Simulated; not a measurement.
# CdF₂: from ε₂ to the dielectric constant ε∞

CdF₂, cubic, space group Fm3̄m (No. 225), a = 5.388 Å. The response was computed with PBE, from independent transitions between the bands, on a mesh of 10 × 10 × 10 k-points, with Gaussian lines of 0.33 eV full width.

All transitions between bands add to the electrons' share of the dielectric constant, ε∞, each weighted by the inverse of its energy.

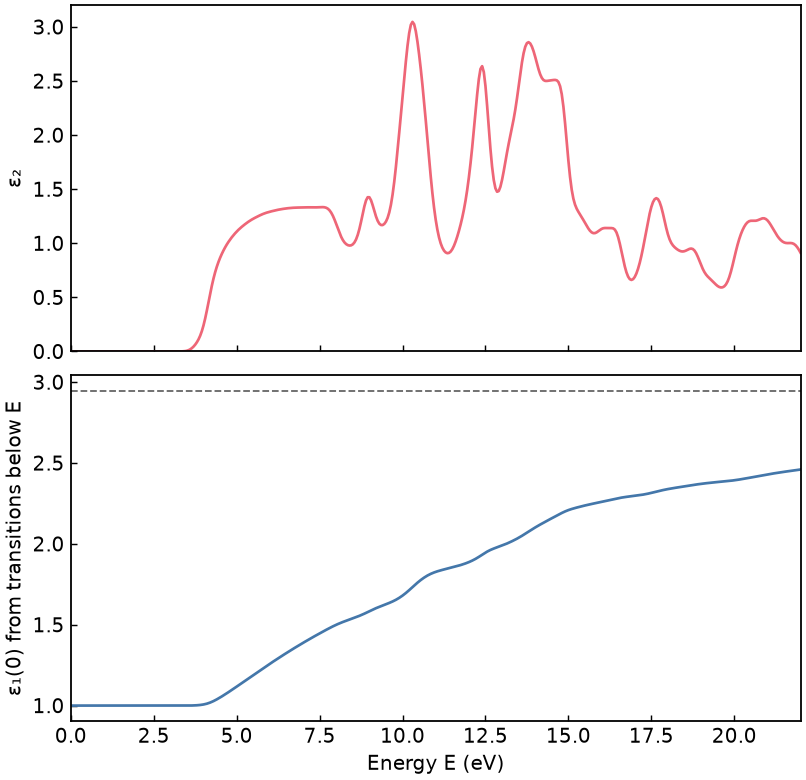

The lower curve adds up the transitions by ε₁(0) = 1 + (2/π) ∫ ε₂(E)/E dE, from zero to the energy on the axis. The dashed line marks where the run's own curve of ε₁ starts, 2.95. Half of what exceeds 1 is reached at 12.8 eV; transitions above 15 eV add 0.74. The integral ends at 2.46; the missing 0.49 belongs to transitions beyond the plot. Weighted with E instead of 1/E, the same integral counts electrons: up to 22 eV it comes to 5.7 electrons for each CdF₂.

Local fields, left out here, as a rule lower ε∞. Excitons are missing, so measured absorption is stronger near its onset. PBE as a rule gives too small a gap, and with it too large a dielectric constant.

Run time: 5.7 s on 4 threads of Arm Neoverse V1, shared host (SCF and optical response, PBE, CdF2, 3 atoms, k-mesh 7×7×7, cutoff 420 eV, dense mesh 10×10×10).
